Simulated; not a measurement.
# Optical response of Ce2ClO2F (model structure)

Aim: the dielectric function of Ce2ClO2F (model structure), and the optical constants that follow from it. The cell was made here by substitution or stacking, whether or not such a phase is known. It was built so: 1 of the 2 Cl atoms of the cell replaced by F in the P4/nmm structure of CeClO.

Calculated with an electronic-structure code; DFT, PBE, plane-wave PAW, default files, scalar-relativistic, independent-particle optical response without local fields.

In doubt: warnings of the run leave room for a lower electronic state, so energies may not be the lowest and differences between runs may mislead; a part-filled 4f shell, where there is one, can sit in one of many states, so energies may not be the lowest and differences between runs may mislead; derivatives with an open 4f shell can jump between states, which bears on forces and vibrations.

## 1. The structure

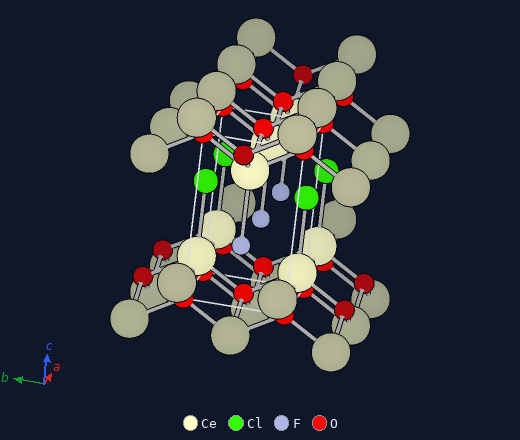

The starting structure, seen from a free direction (cerium light yellow, chlorine green, fluorine light blue, oxygen red). 2×1×1 cells are drawn. Some periodic images of atoms are drawn too.

Coordinates:

```cif
data_structure
_symmetry_space_group_name_H-M 'P 1'
_symmetry_Int_Tables_number 1
_cell_length_a 3.8641
_cell_length_b 3.8641
_cell_length_c 6.4807
_cell_angle_alpha 90.000
_cell_angle_beta 90.000
_cell_angle_gamma 90.000
_cell_volume 96.77
loop_
_atom_site_label
_atom_site_type_symbol
_atom_site_fract_x
_atom_site_fract_y
_atom_site_fract_z
_atom_site_occupancy
Ce1 Ce 0.00000 0.50000 0.82518 1
Ce2 Ce 0.50000 0.00000 0.17482 1
Cl3 Cl 0.50000 0.00000 0.62990 1
F4 F 0.00000 0.50000 0.37010 1
O5 O 0.00000 0.00000 0.00000 1
O6 O 0.50000 0.50000 0.00000 1
```

## 2. Relaxation

Spectra hang on bond lengths, so the cell is first brought to its minimum.

This step: DFT, PBE, plane-wave PAW, default files, scalar-relativistic, relaxation.

Input file input.yaml:

```yaml
crystal:
  lattice:
    - [3.86414395, 0.0, 0.0]
    - [0.0, 3.86414395, 0.0]
    - [0.0, 0.0, 6.48071008]
  atoms:
    - { symbol: Ce, position: [0.0, 0.5, 0.82518], spin: 1.0 }
    - { symbol: Ce, position: [0.5, 0.0, 0.17482], spin: 1.0 }
    - { symbol: Cl, position: [0.5, 0.0, 0.6299] }
    - { symbol: F, position: [0.0, 0.5, 0.3701] }
    - { symbol: O, position: [0.0, 0.0, 0.0] }
    - { symbol: O, position: [0.5, 0.5, 0.0] }
magnetization:
  spin_polarized: true
kpoints:
  mp_grid: { grid: [6, 6, 4] }
scf:
  occupations: { method: fermi_dirac, width: 0.05 }
hamiltonian:
  xc: pbe
  pseudopotentials: { kind: paw }
output:
  forces: true
  stress: true
relax:
  f_tol: 0.02
  max_steps: 50
  cell: {}
```

Command:

```sh
> dft run input.yaml --threads 2 --pin off --max-ram 5120MiB --backend cpu --events-out ev --progress --plain --runs-dir out
```

Numbers of over 12 decimals in the logs are rounded to 6 here.

What it wrote:

```text
band count auto-derived: 44 (N_el = 50.0; filled up to band 25; 32 by the electrons, moments and atoms)
Engine: dft, aarch64-unknown-linux-gnu
Pseudopotentials: kind: paw
Pseudopotential: Ce, paw, valence charge 12, recommended cutoff 420 eV (normal), Ce.paw
Pseudopotential: Cl, paw, valence charge 7, recommended cutoff 420 eV (normal), Cl.paw
Pseudopotential: F, paw, valence charge 7, recommended cutoff 420 eV (normal), F.paw
Pseudopotential: O, paw, valence charge 6, recommended cutoff 420 eV (normal), O.paw
Functional definition: PBE
  parameter kappa = 0.804
  parameter beta = 0.066725
  exchange = pbe_x(kappa = kappa, mu = beta*pi^2/3)
  correlation = pbe_c(beta = beta)
Crystal: 6 atoms, lattice volume = 96.767 Å³
Basis set: ecut = 420 eV, 1893 PW (Γ), exchange–correlation on 54×54×90 points (8 copies of the dense FFT grid, shifted against one another)
Bands: 44, of which v1, the nominal top of the filled ones, is band 25 counted from 1 (24 counted from 0)
Symmetry: 8 space group operations
Space group: P4mm (ITA 99), of the structure as read, at distance tolerance 4.6e-5 Å
Magnetic group: BNS 99.163 (UNI 823), of the structure as read, at distance tolerance 4.6e-5 Å
k-points: 30 of 144 (time reversal used)
Non-local potential: Ce, projectors of the file, l = 0: 3, l = 1: 2, l = 2: 2, l = 3: 3
Non-local potential: Cl, projectors of the file, l = 0: 2, l = 1: 2, l = 2: 2
Non-local potential: F, projectors of the file, l = 0: 2, l = 1: 2, l = 2: 1
Non-local potential: O, projectors of the file, l = 0: 2, l = 1: 2, l = 2: 1
PAW form: soft (Blöchl's): semilocal exchange-correlation on the pseudo side does not see the compensation charge
PAW one-centre angular grid: Ce, 590 points (default); XC on 64 Gauss nodes
PAW one-centre angular grid: Cl, 110 points (default); XC on 64 Gauss nodes
PAW one-centre angular grid: F, 110 points (default); XC on 64 Gauss nodes
PAW one-centre angular grid: O, 110 points (default); XC on 64 Gauss nodes
Initial density: superposition of atomic densities (chi_scale 0.1, normalization cell, long waves kept (reshape's long-wave potential 0.10 eV rms))
Starting moments: Σ|m| = 2 μB on 2 of 6 sites
Initial wavefunctions: pseudopotential atomic-orbital guess
Functional: x = pbe(κ = 0.804, μ = 0.219515), c = pbe(β = 0.066725)
SCF iter   1: F=—  HF=-16196.698990 eV  |F-HF|=—  |Δ(HF+E_count)|=         —  Δρ=1.55e-1 (↑1.47e-1 ↓1.55e-1)  dr2=1.16e2  dr2_m=5.43e-1  M=1.118 μB ∫|m|=1.164 μB  β_m=0.30  ethr=3.10e-3  ⟨swp⟩=6.0  Hψ=11392  notcnv=0
Mixer restart at iter 1: flushing history
preconditioner: auto → Kerker (q_TF=auto, 2.444 Å⁻¹)  [metal: Δε(μ)=0.011 eV  Ē_g=12.370 eV  σ=0.050 eV  W_gap=0.05  n_scr=20 (ndim 8)  ℏωp=24.5 eV  f_vac=0.002  D(μ)=9.74/eV (n_scr^D=132)]
spin=Collinear: Kerker preconditioning applied to the charge; magnetization (m = ρ↑ − ρ↓) channel mixes plain (no charge-response kernel on spin).
SCF iter   2: F=—  HF=-16187.524806 eV  |F-HF|=—  |Δ(HF+E_count)|=    9.17e0  Δρ=7.23e-2 (↑4.37e-2 ↓7.23e-2)  dr2=1.09e1  dr2_m=4.73e-1  M=1.784 μB ∫|m|=1.805 μB  β_m=0.30  ethr=3.10e-3  ⟨swp⟩=4.0  Hψ=8368  notcnv=0  defer=67
SCF iter   3: F=—  HF=-16186.304054 eV  |F-HF|=—  |Δ(HF+E_count)|=    1.22e0  Δρ=4.98e-2 (↑2.57e-2 ↓4.98e-2)  dr2=6.27e0  dr2_m=3.54e-1  M=1.928 μB ∫|m|=1.966 μB  β_m=0.52  ethr=3.10e-3  ⟨swp⟩=2.6  Hψ=5483  notcnv=0  defer=87
SCF iter   4: F=—  HF=-16185.491269 eV  |F-HF|=—  |Δ(HF+E_count)|=   8.13e-1  Δρ=1.54e-2 (↑1.54e-2 ↓1.28e-2)  dr2=2.47e0  dr2_m=1.82e-2  M=2.000 μB ∫|m|=2.105 μB  β_m=0.66  ethr=3.10e-3  ⟨swp⟩=3.0  Hψ=6420  notcnv=0  defer=91
SCF iter   5: F=—  HF=-16185.181020 eV  |F-HF|=—  |Δ(HF+E_count)|=   3.10e-1  Δρ=1.06e-2 (↑7.57e-3 ↓1.06e-2)  dr2=7.62e-1  dr2_m=8.91e-3  M=2.000 μB ∫|m|=2.118 μB  β_m=0.82  ethr=3.10e-3  ⟨swp⟩=3.1  Hψ=4899  notcnv=0  defer=97
SCF iter   6: F=—  HF=-16185.004039 eV  |F-HF|=—  |Δ(HF+E_count)|=   1.77e-1  Δρ=6.42e-3 (↑6.42e-3 ↓5.67e-3)  dr2=2.34e-1  dr2_m=3.00e-3  M=2.000 μB ∫|m|=2.109 μB  β_m=0.82  ethr=1.52e-3  ⟨swp⟩=3.7  Hψ=5325  notcnv=0  defer=99
SCF iter   7: F=—  HF=-16184.987621 eV  |F-HF|=—  |Δ(HF+E_count)|=   1.64e-2  Δρ=4.08e-3 (↑4.08e-3 ↓3.19e-3)  dr2=6.21e-2  dr2_m=3.46e-3  M=2.000 μB ∫|m|=2.106 μB  β_m=0.88  ethr=4.69e-4  ⟨swp⟩=2.9  Hψ=4638  notcnv=0  defer=99
SCF iter   8: F=—  HF=-16184.988866 eV  |F-HF|=—  |Δ(HF+E_count)|=   1.24e-3  Δρ=1.79e-3 (↑1.79e-3 ↓1.50e-3)  dr2=1.58e-2  dr2_m=3.92e-4  M=1.999 μB ∫|m|=2.102 μB  β_m=0.94  ethr=1.24e-4  ⟨swp⟩=3.0  Hψ=5008  notcnv=0  defer=99
SCF iter   9: F=—  HF=-16184.987904 eV  |F-HF|=—  |Δ(HF+E_count)|=   9.62e-4  Δρ=8.17e-4 (↑8.17e-4 ↓4.97e-4)  dr2=1.50e-3  dr2_m=9.29e-5  M=1.999 μB ∫|m|=2.101 μB  β_m=0.97  ethr=3.16e-5  ⟨swp⟩=2.5  Hψ=4872  notcnv=0  defer=99
SCF iter  10: F=—  HF=-16184.989000 eV  |F-HF|=—  |Δ(HF+E_count)|=   1.10e-3  Δρ=4.38e-4 (↑4.38e-4 ↓1.90e-4)  dr2=2.23e-4  dr2_m=2.85e-5  M=1.999 μB ∫|m|=2.101 μB  β_m=0.98  ethr=3.00e-6  ⟨swp⟩=2.1  Hψ=5259  notcnv=0  defer=99
SCF iter  11: F=—  HF=-16184.989470 eV  |F-HF|=—  |Δ(HF+E_count)|=   4.71e-4  Δρ=2.65e-4 (↑2.65e-4 ↓1.87e-4)  dr2=1.41e-4  dr2_m=8.34e-6  M=2.000 μB ∫|m|=2.102 μB  β_m=0.99  ethr=4.46e-7  ⟨swp⟩=2.0  Hψ=5144  notcnv=0  defer=98
SCF iter  12: F=—  HF=-16184.989576 eV  |F-HF|=—  |Δ(HF+E_count)|=   1.05e-4  Δρ=2.37e-4 (↑2.37e-4 ↓2.06e-4)  dr2=1.12e-4  dr2_m=2.99e-6  M=2.000 μB ∫|m|=2.102 μB  β_m=0.94  ethr=2.83e-7  ⟨swp⟩=2.0  Hψ=4123  notcnv=0  defer=98
SCF iter  13: F=—  HF=-16184.989590 eV  |F-HF|=—  |Δ(HF+E_count)|=   1.48e-5  Δρ=1.02e-4 (↑1.02e-4 ↓6.47e-5)  dr2=3.37e-5  dr2_m=1.19e-6  M=2.000 μB ∫|m|=2.102 μB  β_m=0.97  ethr=2.23e-7  ⟨swp⟩=2.0  Hψ=4006  notcnv=0  defer=98
SCF iter  14: F=—  HF=-16184.995523 eV  |F-HF|=—  |Δ(HF+E_count)|=   5.93e-3  Δρ=3.57e-5 (↑3.57e-5 ↓2.50e-5)  dr2=6.04e-6  dr2_m=2.08e-7  M=2.000 μB ∫|m|=2.102 μB  β_m=0.98  ethr=6.74e-8  ⟨swp⟩=2.1  Hψ=4229  notcnv=0  defer=98
SCF iter  15: F=—  HF=-16185.541459 eV  |F-HF|=—  |Δ(HF+E_count)|=         —  Δρ=6.76e-2 (↑6.76e-2 ↓6.67e-2)  dr2=4.66e-3  dr2_m=4.00e0  M=0.061 μB ∫|m|=1.760 μB  β_m=1.00  ethr=1.21e-8  ⟨swp⟩=2.0  Hψ=3986  notcnv=0  defer=98
Mixer restart at iter 15: flushing history
SCF iter  16: F=—  HF=-16184.907617 eV  |F-HF|=—  |Δ(HF+E_count)|=   6.34e-1  Δρ=3.34e-3 (↑2.65e-3 ↓3.34e-3)  dr2=1.27e-3  dr2_m=7.77e-3  M=-0.000 μB ∫|m|=1.790 μB  β_m=0.98  ethr=1.00e-4  ⟨swp⟩=3.5  Hψ=7501  notcnv=0  defer=99
[...]
SCF iter   5: F=—  HF=-16185.596356 eV  |F-HF|=—  |Δ(HF+E_count)|=   9.56e-4  Δρ=1.73e-3 (↑1.11e-3 ↓1.73e-3)  dr2=3.95e-4  dr2_m=1.89e-3  M=0.081 μB ∫|m|=1.995 μB  β_m=0.76  ethr=3.76e-6  ⟨swp⟩=2.0  Hψ=5409  notcnv=0  defer=16
SCF iter   6: F=—  HF=-16185.598283 eV  |F-HF|=—  |Δ(HF+E_count)|=   1.93e-3  Δρ=6.49e-4 (↑1.41e-4 ↓6.49e-4)  dr2=1.54e-4  dr2_m=1.29e-4  M=0.080 μB ∫|m|=2.005 μB  β_m=0.88  ethr=7.90e-7  ⟨swp⟩=2.2  Hψ=4913  notcnv=0  defer=31
SCF iter   7: F=—  HF=-16185.818790 eV  |F-HF|=—  |Δ(HF+E_count)|=         —  Δρ=9.86e-3 (↑6.85e-3 ↓9.86e-3)  dr2=3.75e-2  dr2_m=3.70e-2  M=0.071 μB ∫|m|=1.916 μB  β_m=1.00  ethr=3.09e-7  ⟨swp⟩=2.4  Hψ=4649  notcnv=0  defer=36
Mixer restart at iter 7: flushing history
SCF iter   8: F=—  HF=-16185.483030 eV  |F-HF|=—  |Δ(HF+E_count)|=         —  Δρ=1.07e-3 (↑9.13e-4 ↓1.07e-3)  dr2=1.69e-3  dr2_m=4.54e-4  M=0.071 μB ∫|m|=1.919 μB  β_m=1.00  ethr=1.00e-4  ⟨swp⟩=2.6  Hψ=5255  notcnv=0  defer=49
Mixer restart at iter 8: flushing history
SCF iter   9: F=—  HF=-16185.722794 eV  |F-HF|=—  |Δ(HF+E_count)|=         —  Δρ=8.44e-3 (↑8.44e-3 ↓5.83e-3)  dr2=2.71e-2  dr2_m=2.71e-2  M=0.069 μB ∫|m|=1.943 μB  β_m=1.00  ethr=1.00e-4  ⟨swp⟩=2.0  Hψ=3353  notcnv=0  defer=50
Mixer restart at iter 9: flushing history
SCF iter  10: F=—  HF=-16185.556928 eV  |F-HF|=—  |Δ(HF+E_count)|=   1.66e-1  Δρ=1.52e-3 (↑1.52e-3 ↓1.11e-3)  dr2=3.07e-3  dr2_m=8.05e-4  M=0.064 μB ∫|m|=1.947 μB  β_m=0.88  ethr=1.00e-4  ⟨swp⟩=2.6  Hψ=5212  notcnv=0  defer=60
SCF iter  11: F=—  HF=-16185.559279 eV  |F-HF|=—  |Δ(HF+E_count)|=   2.35e-3  Δρ=1.04e-3 (↑1.04e-3 ↓7.46e-4)  dr2=2.07e-3  dr2_m=2.36e-4  M=0.063 μB ∫|m|=1.951 μB  β_m=0.94  ethr=6.14e-6  ⟨swp⟩=2.0  Hψ=5150  notcnv=0  defer=62
SCF iter  12: F=—  HF=-16185.560320 eV  |F-HF|=—  |Δ(HF+E_count)|=         —  Δρ=8.39e-4 (↑8.39e-4 ↓7.36e-4)  dr2=1.77e-3  dr2_m=8.68e-5  M=0.062 μB ∫|m|=1.954 μB  ethr=4.15e-6  ⟨swp⟩=2.0  Hψ=4441  notcnv=0  defer=62
Mixer restart at iter 12: flushing history
SCF iter  13: F=—  HF=-16185.627336 eV  |F-HF|=—  |Δ(HF+E_count)|=         —  Δρ=1.72e-5 (↑1.72e-5 ↓1.24e-5)  dr2=3.07e-7  dr2_m=3.62e-8  M=2.000 μB ∫|m|=2.110 μB  β_m=0.94  ethr=1.51e-9  ⟨swp⟩=6.0  Hψ=8403  notcnv=0
SCF iter  14: F=—  HF=-16185.627338 eV  |F-HF|=—  |Δ(HF+E_count)|=   2.50e-6  Δρ=7.08e-6 (↑7.08e-6 ↓2.66e-6)  dr2=4.97e-8  dr2_m=1.33e-8  M=2.000 μB ∫|m|=2.110 μB  β_m=0.80  ethr=6.14e-10  ⟨swp⟩=2.0  Hψ=4707  notcnv=0
SCF iter  15: F=—  HF=-16185.627338 eV  |F-HF|=—  |Δ(HF+E_count)|=   3.66e-8  Δρ=3.87e-6 (↑3.87e-6 ↓1.43e-6)  dr2=1.54e-8  dr2_m=3.23e-9  M=2.000 μB ∫|m|=2.110 μB  β_m=0.90  ethr=9.94e-11  ⟨swp⟩=2.0  Hψ=4321  notcnv=0
SCF iter  16: F=—  HF=-16185.627338 eV  |F-HF|=—  |Δ(HF+E_count)|=   3.60e-8  Δρ=2.72e-6 (↑2.72e-6 ↓1.40e-6)  dr2=1.58e-8  dr2_m=1.23e-9  M=2.000 μB ∫|m|=2.110 μB  β_m=0.89  ethr=3.08e-11  ⟨swp⟩=2.0  Hψ=4372  notcnv=0
SCF iter  17: F=—  HF=-16185.627338 eV  |F-HF|=—  |Δ(HF+E_count)|=   5.70e-9  Δρ=1.48e-6 (↑1.48e-6 ↓3.56e-7)  dr2=5.61e-9  dr2_m=4.54e-10  M=2.000 μB ∫|m|=2.110 μB  β_m=0.94  ethr=3.08e-11  ⟨swp⟩=2.7  Hψ=4520  notcnv=0
SCF iter  18: F=—  HF=-16185.627337 eV  |F-HF|=—  |Δ(HF+E_count)|=   9.09e-7  Δρ=2.53e-7 (↑2.53e-7 ↓1.93e-7)  dr2=5.16e-10  dr2_m=6.38e-12  M=2.000 μB ∫|m|=2.110 μB  β_m=0.97  ethr=1.12e-11  ⟨swp⟩=2.0  Hψ=4352  notcnv=0
SCF iter  19: F=—  HF=-16185.627337 eV  |F-HF|=—  |Δ(HF+E_count)|=  4.55e-11  Δρ=9.47e-8 (↑9.47e-8 ↓7.40e-8)  dr2=3.81e-11  dr2_m=8.89e-13  M=2.000 μB ∫|m|=2.110 μB  β_m=0.99  ethr=1.03e-12  ⟨swp⟩=2.1  Hψ=3504  notcnv=0
SCF iter  20: F=—  HF=-16185.627337 eV  |F-HF|=—  |Δ(HF+E_count)|=  1.82e-11  Δρ=1.24e-7 (↑1.24e-7 ↓1.14e-7)  dr2=3.55e-11  dr2_m=5.96e-13  M=2.000 μB ∫|m|=2.110 μB  β_m=0.81  ethr=1.00e-12  ⟨swp⟩=1.4  Hψ=2859  notcnv=0
SCF iter  21: F=—  HF=-16185.627337 eV  |F-HF|=—  |Δ(HF+E_count)|=  3.64e-12  Δρ=2.10e-7 (↑2.10e-7 ↓1.76e-8)  dr2=7.69e-11  dr2_m=1.03e-11  M=2.000 μB ∫|m|=2.110 μB  β_m=0.91  ethr=1.00e-12  ⟨swp⟩=1.1  Hψ=2646  notcnv=0
SCF iter  22: F=—  HF=-16185.627337 eV  |F-HF|=—  |Δ(HF+E_count)|=  1.82e-11  Δρ=4.17e-8 (↑4.17e-8 ↓1.32e-8)  dr2=2.42e-12  dr2_m=3.64e-13  M=2.000 μB ∫|m|=2.110 μB  β_m=0.95  ethr=1.00e-12  ⟨swp⟩=1.2  Hψ=2657  notcnv=0
SCF iter  23: F=-16185.627337 eV  HF=-16185.627337 eV  |F-HF|=1.09e-11  |Δ(HF+E_count)|=  3.64e-12  Δρ=8.32e-8 (↑8.32e-8 ↓8.87e-9)  dr2=1.12e-11  dr2_m=1.70e-12  M=2.000 μB ∫|m|=2.110 μB  ethr=1.00e-12  ⟨swp⟩=3.0  Hψ=7515  notcnv=0
SCF 15 converged in 23 iterations: F = -16185.627337 eV  dr2 = 1.12e-11
relax step  15: F+E_penalty+E_count = -16185.62733724 eV  Δ(F+E_penalty+E_count) = -3.169e-3 eV  max|allowed force component| = 3.711e-3 eV/Å  Δτ_max = 0.0000 Å  P = +0.018 GPa  Ω = 106.453 Å³  stress off target by 4.21e-2 GPa  SCF on the basis re-selected at this cell (its energy is not comparable with the rows above)  (23 SCF iters)
basis re-selected at this cell: Δ(F+E_penalty+E_count) = -3.169e-3 eV, ΔP = +0.017 GPa vs the last step (what re-selecting the basis moved, of the pressure what is left beyond the Pulay correction that the steps carried, after the strain that the cell walked since its last selection, with what the two solves' SCF thresholds leave and, on support functions, any second-order correction that the steps lacked; it is no m [...]
SCF converged after 23 iterations
Magnetization: 2.0000 μB (26.0000 up, 24.0000 down)
Absolute magnetization: 2.1088 μB (∫|ρ↑−ρ↓|, with the PAW one-centre terms)
Spin contamination: 0.0029 ħ² per cell (⟨S²⟩ above its minimum at these occupations)
Per-site moments (μB) at R_I (Å): [(0.926397, 0.993466), (0.885811, 0.956018), (-0.000974817, 1.174070), (-0.000947844, 0.993466), (-0.022098, 0.956018), (-0.022098, 0.956018)]
Free energy (F): -16185.627337 eV
Harris-Foulkes:  -16185.627337 eV  (|F-HF|=1.09e-11)
Internal energy: -16185.515324 eV  (E = F + TS)
E sigma→0 (E₀):  -16185.571331 eV
Entropy (-TS):   -0.112013 eV (-18.669 meV/atom)
Fermi energy:    11.519339 eV
--- Per-component energies (eV) ---
  E_band       = -63.521340
  E_kinetic    = 1454.923821
  E_local      = -2425.682370  (includes V_loc(G=0)·N_el)
  E_nonlocal   = 126.835909
  E_hartree    = 877.014795
  E_xc         = -780.771077
  E_vxc        = -907.799621  (∫ρ·V_xc dr)
  E_paw        = -12137.184254  (= ΣΔE_a)
  E_vpaw       = -65.835709  (= ΣTr[D̂ρ^β])
  E_aug_tail   = 0.007025  (compensation charges beyond the density's cutoff)
  E_ewald      = -3300.659174
  E_smearing   = -0.112013  (= −TS)
  E_closure    = 0.000000  (closes the sum)
  Σ components = -16185.627337   (vs F -16185.627337, Δ=0.00e0)
--- Forces (eV/Å), atoms counted from 1 ---
  atom   1  Ce    -0.00000000     0.00000000    -0.00371064
  atom   2  Ce     0.00000000    -0.00000000     0.00080391
  atom   3  Cl    -0.00000000     0.00000000     0.00160053
  atom   4  F      0.00000000    -0.00000000    -0.00069726
  atom   5  O     -0.00000000     0.00000000     0.00100240
  atom   6  O      0.00000000    -0.00000000     0.00100240
  max |Σ_I F_I| component: 1.34e-6 eV/Å
--- Stress (GPa, compression-positive) ---
        0.042125       0.000000       0.000000
        0.000000       0.042125       0.000000
        0.000000       0.000000      -0.031173
  P = ⅓ Tr σ = 0.0177 GPa (0.177 kbar)
--- Relaxed structure (13 steps of the walk, 12 accepted, 2 SCFs on fresh bases) ---
  F+E_penalty+E_count = -16185.62733724 eV   max|allowed force component| = 3.711e-3 eV/Å   (the final SCF, on the basis selected at the relaxed cell)
  cell:  # Å, volume = 106.4534 Å³
    - [4.109386, 0, 0]
    - [0, 4.109386, 0.0]
    - [0, 0.0, 6.303846]
  atoms:
    - { symbol: Ce, position: [0, 0.5, 0.795761] }
    - { symbol: Ce, position: [0.5, 0, 0.169799] }
    - { symbol: Cl, position: [0.5, 0, 0.621306] }
    - { symbol: F, position: [0, 0.5, 0.413708] }
    - { symbol: O, position: [0, 0, -0.000286676] }
    - { symbol: O, position: [0.5, 0.5, -0.000286676] }
```

Elapsed: 9.8 min, on 2 threads of Arm Neoverse V1, shared host; peak memory 0.88 GiB; 19 min of CPU time.

[end of part 1 of 3]

[Logs are printed without paths, hosts, clocks, repeated set-up lines and the standing remarks that a program may print on its own settings, such as how far it seeks lower states.]

[Hosts, paths, dates, database ids (printed as entryN), source tags and the programs' standing remarks are cut or masked in the printed files.]
